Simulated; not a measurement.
**C₂H₂OSe: one molecule under many settings**

How do the results and run time of C₂H₂OSe respond when the settings are drawn wide?

Method: the settings change from run to run; program: unnamed code, Gaussian basis.

## (1) The relaxed structure

The structure was relaxed beforehand with PBE0-D4 in a triple-zeta def2 set.

SMILES `OC#C[SeH]`, 6 atoms, charge 0, spin multiplicity 1.

Atoms are counted from 1 here; the program's logs count them from 0.

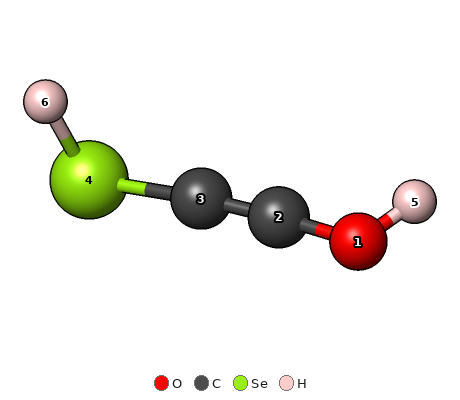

The geometry (oxygen red, carbon dark grey, selenium green, hydrogen pink); atoms are numbered from 1 in the order of the file.

Coordinates:

```xyz
6
C2H2OSe
O     1.90846   -0.72173    0.40725
C     0.68592   -0.39402    0.11401
C    -0.47135   -0.11746   -0.07167
Se   -2.22495    0.13364   -0.48061
H     2.51798   -0.37462   -0.25583
H    -2.37396    1.41008    0.24065
```

## (2) r2SCAN/x2c-TZVPPall

Set apart from the defaults: charge +1, multiplicity 2, finite nuclei.

The input, in.yaml:

```yaml
crystal:
  periodic: [false, false, false]
  atoms:
    - {symbol: O, position_ang: [1.908457, -0.721734, 0.407245]}
    - {symbol: C, position_ang: [0.685922, -0.394015, 0.114011]}
    - {symbol: C, position_ang: [-0.471346, -0.117456, -0.071671]}
    - {symbol: Se, position_ang: [-2.224953, 0.133641, -0.480608]}
    - {symbol: H, position_ang: [2.517977, -0.374620, -0.255829]}
    - {symbol: H, position_ang: [-2.373956, 1.410081, 0.240652]}
basis:
  gaussian: {orbitals: x2c-TZVPPall, nuclear_model: gaussian}
total_charge: 1
magnetization: {spin_polarized: true, initial_magnetization: 1}
hamiltonian: {xc: {name: r2SCAN}}
output: {forces: true}
```

Launch:

```console
$ dft run in.yaml --threads 2 --pin off --events-out ev --progress --plain --max-ram 4352MiB
```

Standard output:

```text
Functional definition: r2SCAN
  name "r2SCAN"
  cite "Furness, Kaplan, Ning, Perdew & Sun, J. Phys. Chem. Lett. 11, 8208 (2020) doi:10.1021/acs.jpclett.0c02405"
  cite "Furness, Kaplan, Ning, Perdew & Sun, J. Phys. Chem. Lett. 11, 9248 (2020) doi:10.1021/acs.jpclett.0c03077"
  parent r2scan
  parameter k0 = 0.174
  parameter k1 = 0.065
  parameter a1 = 4.9479
  exchange = r2scan_x(k0 = k0, k1 = k1, a1 = a1)
  correlation = r2scan_c
1008 factors; their error is unknown
mean field evaluation 1: about -70242.1634 eV, gradient 6.8e1 eV
mean field evaluation 2: about -70033.5145 eV, gradient 1.9e2 eV
mean field evaluation 4: about -70253.8873 eV, gradient 4.8e1 eV
mean field evaluation 8: about -70263.8319 eV, gradient 2.6e-1 eV
mean field evaluation 16: about -70263.8117 eV, gradient 2.4e-3 eV
mean field -70263.81171216 eV, -2582.1474538997 hartree, gradient 4.9e-5 eV, S^2 0.759454; 1 other end points of the search recorded, 0 dependent functions left out
the calculation of the forces begins
reference -70263.81172297 eV, -2582.1474542969 hartree; 28, 27 occupied and 141, 142 virtual orbitals, 1008 factors
Total energy: -70263.81172297 eV, -2582.1474542969 hartree
Relativity: scalar
Atom 0 at     1.908457    -0.721734     0.407245 Å, force    -2.253700     0.484108    -0.324687 eV/Å
Atom 1 at     0.685922    -0.394015     0.114011 Å, force     3.962593    -1.085064     0.828900 eV/Å
Atom 2 at    -0.471346    -0.117456    -0.071671 Å, force    -3.691104     0.812031    -0.617277 eV/Å
Atom 3 at    -2.224953     0.133641    -0.480608 Å, force     1.430420    -0.447623     0.199121 eV/Å
Atom 4 at     2.517977    -0.374620    -0.255829 Å, force     0.521483     0.062566    -0.207728 eV/Å
Atom 5 at    -2.373956     1.410081     0.240652 Å, force     0.030308     0.173983     0.121670 eV/Å
Dipole moment:     0.410224     0.230377    -0.127490 e Å
```

Wall time 7.5 s (2 threads of AMD EPYC 7B13, shared host); peak memory 0.37 GiB.

Largest force 4.191 eV/Å, ⟨S²⟩ 0.759.

## (3) B2PLYP/6-31G

Options: unrestricted orbitals, the search for lower states set to light.

in.yaml: that of step 2 with these lines changed.

```diff
@@ -10,6 +10,6 @@
 basis:
-  gaussian: {orbitals: x2c-TZVPPall, nuclear_model: gaussian}
-total_charge: 1
-magnetization: {spin_polarized: true, initial_magnetization: 1}
-hamiltonian: {xc: {name: r2SCAN}}
+  gaussian: {orbitals: 6-31G}
+magnetization: {spin_polarized: true, initial_magnetization: 0}
+hamiltonian: {xc: {name: B2PLYP}}
+scf: {lower_state_search: light}
 output: {forces: true}
```

Same command.

Standard output, cut to the lines that bear on the results:

```text
Functional definition: B2PLYP
  name "B2PLYP"
  cite "Grimme, J. Chem. Phys. 124, 034108 (2006) doi:10.1063/1.2148954"
  cite "Becke, Phys. Rev. A 38, 3098 (1988) doi:10.1103/PhysRevA.38.3098"
  cite "Lee, Yang & Parr, Phys. Rev. B 37, 785 (1988) doi:10.1103/PhysRevB.37.785"
[...]
643 factors; integrals over basis functions are off by at most 3.1e-4 eV
[...]
mean field -69468.02909349 eV, -2552.9029820643 hartree, gradient 2.4e-6 eV, S^2 0.000000; 0 other end points of the search recorded, 0 dependent functions left out
12 core orbitals not correlated: weight in the atoms' cores, before any rotation towards them, 1.000 or more for the frozen orbitals, at most 0.000 for the correlated occupied ones
reference -69468.02922367 eV, -2552.9029868485 hartree; 16, 16 occupied and 32, 32 virtual orbitals, 643 factors
second order -16.51500755 eV of doubles, -0.00000000 eV of singles
[...]
Total energy: -69472.48827571 eV, -2553.0668539885 hartree
Atom 0 at     1.908457    -0.721734     0.407245 Å, force     1.476315    -0.463293     0.494863 eV/Å
Atom 1 at     0.685922    -0.394015     0.114011 Å, force    -0.690515     0.000345    -0.022623 eV/Å
Atom 2 at    -0.471346    -0.117456    -0.071671 Å, force    -0.344259     0.202335     0.088096 eV/Å
Atom 3 at    -2.224953     0.133641    -0.480608 Å, force    -1.206229    -0.134120    -0.485558 eV/Å
Atom 4 at     2.517977    -0.374620    -0.255829 Å, force     0.836909     0.058955    -0.255492 eV/Å
Atom 5 at    -2.373956     1.410081     0.240652 Å, force    -0.072222     0.335778     0.180713 eV/Å
Dipole moment:     0.285337     0.291704    -0.223465 e Å
```

It took 3.6 s on 2 threads of AMD EPYC 7B13, shared host; peak memory 0.37 GiB.

Largest force 1.625 eV/Å, dipole 2.23 D, ⟨S²⟩ 0.000.

## (4) PBE/cc-pVTZ

This run has atoms shaken by 0.08 Å, high accuracy.

The input, in.yaml:

```yaml
crystal:
  periodic: [false, false, false]
  atoms:
    - {symbol: O, position_ang: [2.029858, -0.590469, 0.278205]}
    - {symbol: C, position_ang: [0.626055, -0.173844, 0.069793]}
    - {symbol: C, position_ang: [-0.324310, -0.106252, -0.021568]}
    - {symbol: Se, position_ang: [-2.121320, 0.063916, -0.318789]}
    - {symbol: H, position_ang: [2.481247, -0.279624, -0.279474]}
    - {symbol: H, position_ang: [-2.386728, 1.486702, 0.217018]}
basis:
  gaussian: {orbitals: cc-pVTZ}
hamiltonian: {xc: {name: PBE}}
accuracy: high
```

Same command.

Standard output:

```text
Functional definition: PBE
  name "PBE"
  cite "Perdew, Burke & Ernzerhof, Phys. Rev. Lett. 77, 3865 (1996) doi:10.1103/PhysRevLett.77.3865"
  parent pbe
  parameter kappa = 0.804
  parameter beta = 0.06672455060314922
  exchange = pbe_x(kappa = kappa, mu = beta*pi^2/3)
  correlation = pbe_c(beta = beta)
2565 factors; integrals over basis functions are off by at most 1.4e-8 eV
mean field evaluation 1: about -69466.4203 eV, gradient 8.8e1 eV
mean field evaluation 2: about -69391.5138 eV, gradient 1.6e2 eV
mean field evaluation 4: about -69480.3577 eV, gradient 2.1e1 eV
mean field evaluation 8: about -69481.2425 eV, gradient 6.3e-1 eV
mean field evaluation 16: about -69481.2349 eV, gradient 2.0e-4 eV
mean field -69481.23486430 eV, -2553.3882851904 hartree, gradient 6.8e-8 eV, S^2 0.000000; 0 other end points of the search recorded, 0 dependent functions left out
reference -69481.23486719 eV, -2553.3882852967 hartree; 28, 28 occupied and 133, 133 virtual orbitals, 2565 factors
Total energy: -69481.23486719 eV, -2553.3882852967 hartree
```

Wall time 6 s (2 threads of AMD EPYC 7B13, shared host); peak memory 0.51 GiB.

## (5) HSE06/def2-mTZVPP

This run has multiplicity 3, a grid of angular degree 47, D3(BJ) dispersion.

The input, in.yaml:

```yaml
crystal:
  periodic: [false, false, false]
  atoms:
    - {symbol: O, position_ang: [1.908457, -0.721734, 0.407245]}
    - {symbol: C, position_ang: [0.685922, -0.394015, 0.114011]}
    - {symbol: C, position_ang: [-0.471346, -0.117456, -0.071671]}
    - {symbol: Se, position_ang: [-2.224953, 0.133641, -0.480608]}
    - {symbol: H, position_ang: [2.517977, -0.374620, -0.255829]}
    - {symbol: H, position_ang: [-2.373956, 1.410081, 0.240652]}
basis:
  gaussian: {orbitals: def2-mTZVPP, final_grid: {core_spheres: 20, valence_spheres: 16, degree: 47}}
magnetization: {spin_polarized: true, initial_magnetization: 2}
hamiltonian: {xc: {name: HSE06}, dispersion: d3bj}
output: {forces: true}
```

The command is unchanged.

Standard output, cut to the lines that bear on the results:

```text
Functional definition: HSE06
  name "HSE06"
  cite "Heyd, Scuseria & Ernzerhof, J. Chem. Phys. 118, 8207 (2003) doi:10.1063/1.1564060"
  cite "Krukau, Vydrov, Izmaylov & Scuseria, J. Chem. Phys. 125, 224106 (2006) doi:10.1063/1.2404663"
  cite "Heyd & Scuseria, J. Chem. Phys. 120, 7274 (2004) doi:10.1063/1.1668634"
  cite "Ernzerhof & Perdew, J. Chem. Phys. 109, 3313 (1998) doi:10.1063/1.476928"
  cite "Perdew, Burke & Ernzerhof, Phys. Rev. Lett. 77, 3865 (1996) doi:10.1103/PhysRevLett.77.3865"
  parent pbe
[...]
  # The whole range is PBE's own exchange, as in plane waves. The composition of these papers is wPBEh.
[...]
990 factors; integrals over basis functions are off by at most 9.3e-4 eV
71 factors; integrals over basis functions are off by at most 9.3e-7 eV
[...]
mean field -69484.71100724 eV, -2553.5160310874 hartree, gradient 4.0e-5 eV, S^2 2.012641; 5 other end points of the search recorded, 0 dependent functions left out
[...]
reference -69484.71103899 eV, -2553.5160322541 hartree; 29, 27 occupied and 79, 81 virtual orbitals, 990 factors
Total energy: -69484.78693956 eV, -2553.5188215488 hartree
Atom 0 at     1.908457    -0.721734     0.407245 Å, force     0.093298    -0.488701    -0.238164 eV/Å
Atom 1 at     0.685922    -0.394015     0.114011 Å, force     2.741638    -0.294420     0.746783 eV/Å
Atom 2 at    -0.471346    -0.117456    -0.071671 Å, force    -0.806945     1.795382     0.819490 eV/Å
Atom 3 at    -2.224953     0.133641    -0.480608 Å, force    -3.189271    -2.462671    -2.481017 eV/Å
Atom 4 at     2.517977    -0.374620    -0.255829 Å, force     0.147470    -0.032701    -0.062797 eV/Å
Atom 5 at    -2.373956     1.410081     0.240652 Å, force     1.013810     1.483111     1.215704 eV/Å
Dipole moment:     0.576017     0.111804    -0.128133 e Å
```

Wall time 7.5 s (2 threads of AMD EPYC 7B13, shared host); peak memory 0.37 GiB.

Largest force 4.732 eV/Å, dipole 2.88 D, ⟨S²⟩ 2.013.

## (6) PBEsol/aug-pcseg-2

This run has charge +1, multiplicity 2, D3(BJ) dispersion, relativity set to none.

in.yaml: that of step 5 with these lines changed.

```diff
@@ -10,5 +10,5 @@
 basis:
-  gaussian: {orbitals: def2-mTZVPP, final_grid: {core_spheres: 20, valence_spheres: 16, degree: 47}}
-magnetization: {spin_polarized: true, initial_magnetization: 2}
-hamiltonian: {xc: {name: HSE06}, dispersion: d3bj}
-output: {forces: true}
+  gaussian: {orbitals: aug-pcseg-2}
+total_charge: 1
+magnetization: {spin_polarized: true, initial_magnetization: 1}
+hamiltonian: {xc: {name: PBEsol}, dispersion: d3bj, pseudopotentials: {relativity: none}}
```

Launched as before.

Standard output:

```text
Functional definition: PBEsol
  name "PBEsol"
  cite "Perdew et al., Phys. Rev. Lett. 100, 136406 (2008) doi:10.1103/PhysRevLett.100.136406"
  cite "Perdew, Burke & Ernzerhof, Phys. Rev. Lett. 77, 3865 (1996) doi:10.1103/PhysRevLett.77.3865"
  parent pbesol
  exchange = pbesol_x
  correlation = pbesol_c
1156 factors; their error is unknown
mean field evaluation 1: about -69392.2384 eV, gradient 7.8e1 eV
mean field evaluation 2: about -68917.8954 eV, gradient 2.3e2 eV
mean field evaluation 4: about -69384.1695 eV, gradient 8.3e1 eV
mean field evaluation 8: about -69421.3691 eV, gradient 4.7e-1 eV
mean field evaluation 16: about -69421.3174 eV, gradient 1.4e-3 eV
mean field evaluation 32: about -69420.6194 eV, gradient 7.5e0 eV
mean field -69421.31739075 eV, -2551.1863586511 hartree, gradient 4.2e-5 eV, S^2 0.752960; 3 other end points of the search recorded, 0 dependent functions left out
reference -69421.31743330 eV, -2551.1863602147 hartree; 28, 27 occupied and 215, 216 virtual orbitals, 1156 factors
Total energy: -69421.36177615 eV, -2551.1879897845 hartree
```

Wall time 9 s (2 threads of AMD EPYC 7B13, shared host); peak memory 0.39 GiB.

⟨S²⟩ 0.753.

## (7) BLYP/ANO-RCC-VTZP

Set apart from the defaults: density fitting with cc-pVTZ-jkfit, a grid of angular degree 47, D3(BJ) with three-body dispersion.

in.yaml: that of step 6 with these lines changed.

```diff
@@ -10,5 +10,4 @@
 basis:
-  gaussian: {orbitals: aug-pcseg-2}
-total_charge: 1
-magnetization: {spin_polarized: true, initial_magnetization: 1}
-hamiltonian: {xc: {name: PBEsol}, dispersion: d3bj, pseudopotentials: {relativity: none}}
+  gaussian: {orbitals: ANO-RCC-VTZP, fitting: {mean_field: cc-pVTZ-jkfit}, final_grid: {core_spheres: 20, valence_spheres: 16, degree: 47}}
+hamiltonian: {xc: {name: BLYP}, dispersion: d3bjatm}
+output: {forces: true}
```

Same command.

Standard output, cut to the lines that bear on the results:

```text
Functional definition: BLYP
  name "BLYP"
  cite "Becke, Phys. Rev. A 38, 3098 (1988) doi:10.1103/PhysRevA.38.3098"
  cite "Lee, Yang & Parr, Phys. Rev. B 37, 785 (1988) doi:10.1103/PhysRevB.37.785"
[...]
504 factors; integrals over basis functions are off by at most 4.4e-1 eV
[...]
mean field -70277.45952866 eV, -2582.6490019055 hartree, gradient 3.9e-5 eV, S^2 0.000000; 0 other end points of the search recorded, 0 dependent functions left out
[...]
reference -70277.45989827 eV, -2582.6490154881 hartree; 28, 28 occupied and 133, 133 virtual orbitals, 504 factors
Total energy: -70277.70064322 eV, -2582.6578627020 hartree
Relativity: scalar
Atom 0 at     1.908457    -0.721734     0.407245 Å, force     0.571624    -0.392018     0.516833 eV/Å
Atom 1 at     0.685922    -0.394015     0.114011 Å, force     0.000701     0.014398    -0.075874 eV/Å
Atom 2 at    -0.471346    -0.117456    -0.071671 Å, force    -0.358063     0.127457     0.008265 eV/Å
Atom 3 at    -2.224953     0.133641    -0.480608 Å, force    -0.549887    -0.208009    -0.298622 eV/Å
Atom 4 at     2.517977    -0.374620    -0.255829 Å, force     0.393676     0.153235    -0.315667 eV/Å
Atom 5 at    -2.373956     1.410081     0.240652 Å, force    -0.058051     0.304937     0.165066 eV/Å
Dipole moment:     0.265904     0.160751    -0.178785 e Å
```

Wall time 5.5 s (2 threads of AMD EPYC 7B13, shared host); peak memory 0.37 GiB.

Largest force 0.865 eV/Å, dipole 1.72 D.

## (8) B3LYP5/pcseg-2

Set apart from the defaults: multiplicity 3, restricted open-shell orbitals.

in.yaml: that of step 7 with these lines changed.

```diff
@@ -10,4 +10,4 @@
 basis:
-  gaussian: {orbitals: ANO-RCC-VTZP, fitting: {mean_field: cc-pVTZ-jkfit}, final_grid: {core_spheres: 20, valence_spheres: 16, degree: 47}}
-hamiltonian: {xc: {name: BLYP}, dispersion: d3bjatm}
-output: {forces: true}
+  gaussian: {orbitals: pcseg-2}
+magnetization: {spin_polarized: false, initial_magnetization: 2}
+hamiltonian: {xc: {name: B3LYP5}}
```

Same command.

Standard output, cut to the lines that bear on the results:

```text
Functional definition: B3LYP5
  name "B3LYP5"
  cite "Stephens, Devlin, Chabalowski & Frisch, J. Phys. Chem. 98, 11623 (1994) doi:10.1021/j100096a001"
  cite "Becke, Phys. Rev. A 38, 3098 (1988) doi:10.1103/PhysRevA.38.3098"
  cite "Lee, Yang & Parr, Phys. Rev. B 37, 785 (1988) doi:10.1103/PhysRevB.37.785"
  cite "Vosko, Wilk & Nusair, Can. J. Phys. 58, 1200 (1980) doi:10.1139/p80-159"
[...]
972 factors; their error is unknown
[...]
mean field -69494.15626531 eV, -2553.8631379193 hartree, gradient 2.0e-5 eV, S^2 2.000000; 9 other end points of the search recorded, 0 dependent functions left out
reference -69494.15651062 eV, -2553.8631469341 hartree; 29, 27 occupied and 132, 134 virtual orbitals, 972 factors
Total energy: -69494.15651062 eV, -2553.8631469341 hartree
```

Wall time 14 s (2 threads of AMD EPYC 7B13, shared host); peak memory 0.54 GiB.

## (9) r2SCAN0/def2-mTZVP

Options: finite nuclei.

in.yaml: that of step 8 with these lines changed.

```diff
@@ -10,4 +10,3 @@
 basis:
-  gaussian: {orbitals: pcseg-2}
-magnetization: {spin_polarized: false, initial_magnetization: 2}
-hamiltonian: {xc: {name: B3LYP5}}
+  gaussian: {orbitals: def2-mTZVP, nuclear_model: gaussian}
+hamiltonian: {xc: {name: r2SCAN0}}
```

Same command.

Standard output, cut to the lines that bear on the results:

```text
Functional definition: r2SCAN0
  name "r2SCAN0"
  cite "Bursch, Neugebauer, Ehlert & Grimme, J. Chem. Phys. 156, 134105 (2022) doi:10.1063/5.0086040"
  cite "Furness, Kaplan, Ning, Perdew & Sun, J. Phys. Chem. Lett. 11, 8208 (2020) doi:10.1021/acs.jpclett.0c02405"
  cite "Furness, Kaplan, Ning, Perdew & Sun, J. Phys. Chem. Lett. 11, 9248 (2020) doi:10.1021/acs.jpclett.0c03077"
  parent r2scan
[...]
1012 factors; their error is unknown
[...]
mean field -69497.88288044 eV, -2554.0000884991 hartree, gradient 3.6e-5 eV, S^2 0.000000; 0 other end points of the search recorded, 0 dependent functions left out
reference -69497.88288788 eV, -2554.0000887725 hartree; 28, 28 occupied and 76, 76 virtual orbitals, 1012 factors
Total energy: -69497.88288788 eV, -2554.0000887725 hartree
```

It took 2.1 s on 2 threads of AMD EPYC 7B13, shared host; peak memory 0.37 GiB.

## (10) r2SCAN50/def2-mTZVPP

Set apart from the defaults: charge -1, multiplicity 2, density fitting with cc-pVTZ-jkfit, D3(BJ) with three-body dispersion, high accuracy.

in.yaml: that of step 9 with these lines changed.

```diff
@@ -10,3 +10,7 @@
 basis:
-  gaussian: {orbitals: def2-mTZVP, nuclear_model: gaussian}
-hamiltonian: {xc: {name: r2SCAN0}}
+  gaussian: {orbitals: def2-mTZVPP, fitting: {mean_field: cc-pVTZ-jkfit}}
+total_charge: -1
+magnetization: {spin_polarized: true, initial_magnetization: 1}
+hamiltonian: {xc: {name: r2SCAN50}, dispersion: d3bjatm}
+accuracy: high
+output: {forces: true}
```

Same command.

Standard output, cut to the lines that bear on the results:

```text
Functional definition: r2SCAN50
  name "r2SCAN50"
  cite "Bursch, Neugebauer, Ehlert & Grimme, J. Chem. Phys. 156, 134105 (2022) doi:10.1063/5.0086040"
  cite "Furness, Kaplan, Ning, Perdew & Sun, J. Phys. Chem. Lett. 11, 8208 (2020) doi:10.1021/acs.jpclett.0c02405"
  cite "Furness, Kaplan, Ning, Perdew & Sun, J. Phys. Chem. Lett. 11, 9248 (2020) doi:10.1021/acs.jpclett.0c03077"
  parent r2scan
[...]
504 factors; integrals over basis functions are off by at most 2.0e-1 eV
[...]
mean field -69495.44979080 eV, -2553.9106741040 hartree, gradient 7.0e-8 eV, S^2 0.759990; 4 other end points of the search recorded, 0 dependent functions left out
[...]
reference -69495.44979195 eV, -2553.9106741466 hartree; 29, 28 occupied and 79, 80 virtual orbitals, 504 factors
Total energy: -69495.48918212 eV, -2553.9121217084 hartree
Atom 0 at     1.908457    -0.721734     0.407245 Å, force     1.832090    -0.699637    -0.317723 eV/Å
Atom 1 at     0.685922    -0.394015     0.114011 Å, force    -0.542391     0.807936     0.165922 eV/Å
Atom 2 at    -0.471346    -0.117456    -0.071671 Å, force     2.300119     0.857796     1.243805 eV/Å
Atom 3 at    -2.224953     0.133641    -0.480608 Å, force    -4.142072    -1.687595    -2.347196 eV/Å
Atom 4 at     2.517977    -0.374620    -0.255829 Å, force    -0.483606    -0.234491     0.351459 eV/Å
Atom 5 at    -2.373956     1.410081     0.240652 Å, force     1.035859     0.955992     0.903732 eV/Å
Dipole moment:     0.719090     0.052697    -0.086729 e Å
```

Wall time 18 s (2 threads of AMD EPYC 7B13, shared host); peak memory 0.4 GiB.

Largest force 5.051 eV/Å, ⟨S²⟩ 0.760.

## (11) All runs side by side

| level | charge | multiplicity | geometry | functions | energy (eV) | time |
| --- | --- | --- | --- | --- | --- | --- |
| r2SCAN/x2c-TZVPPall | 1 | 2 | relaxed | 169 | -70263.812 | 7.5 s |
| B2PLYP/6-31G | 0 | 1 | relaxed | 60 | -69472.488 | 3.6 s |
| PBE/cc-pVTZ | 0 | 1 | shaken | 161 | -69481.235 | 6 s |
| HSE06/def2-mTZVPP | 0 | 3 | relaxed | 108 | -69484.787 | 7.5 s |
| PBEsol/aug-pcseg-2 | 1 | 2 | relaxed | 243 | -69421.362 | 9 s |
| BLYP/ANO-RCC-VTZP | 0 | 1 | relaxed | 161 | -70277.701 | 5.5 s |
| B3LYP5/pcseg-2 | 0 | 3 | relaxed | 161 | -69494.157 | 14 s |
| r2SCAN0/def2-mTZVP | 0 | 1 | relaxed | 104 | -69497.883 | 2.1 s |
| r2SCAN50/def2-mTZVPP | -1 | 2 | relaxed | 108 | -69495.489 | 18 s |

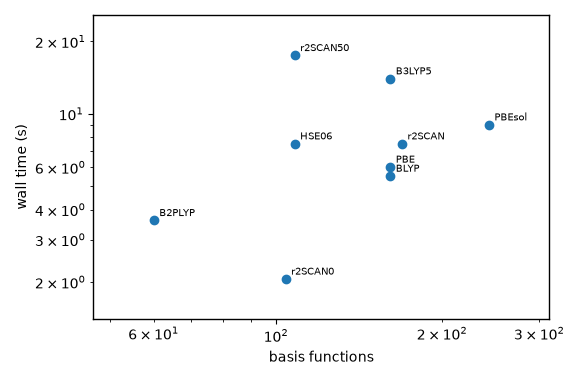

Wall time against the number of basis functions (shared host).

## (12) Results

| quantity | value |
| --- | --- |
| runs | 9 |
| quickest | r2SCAN0/def2-mTZVP, 2.1 s |
| slowest | r2SCAN50/def2-mTZVPP, 18 s |
| spread of total energies, same state and geometry | 805.2 eV |
| dipole, same state and geometry | 1.72 to 2.23 D |

What this shows: r2SCAN50/def2-mTZVPP took 9 times as long as r2SCAN0/def2-mTZVP. The jobs differ in tasks and options as well as level. Total energies at one charge and spin differ by 805 eV between levels, so only differences within one level mean anything. Some of these runs are scalar-relativistic and others not, which shifts the totals of all-electron atoms past neon by eV; core potentials, where a basis has them, take the core out of the total altogether. At the PBE0-D4/def2-TZVP geometry and in the same state, runs without warnings or point charges leave forces up to 1.62 eV/Å (B2PLYP/6-31G).
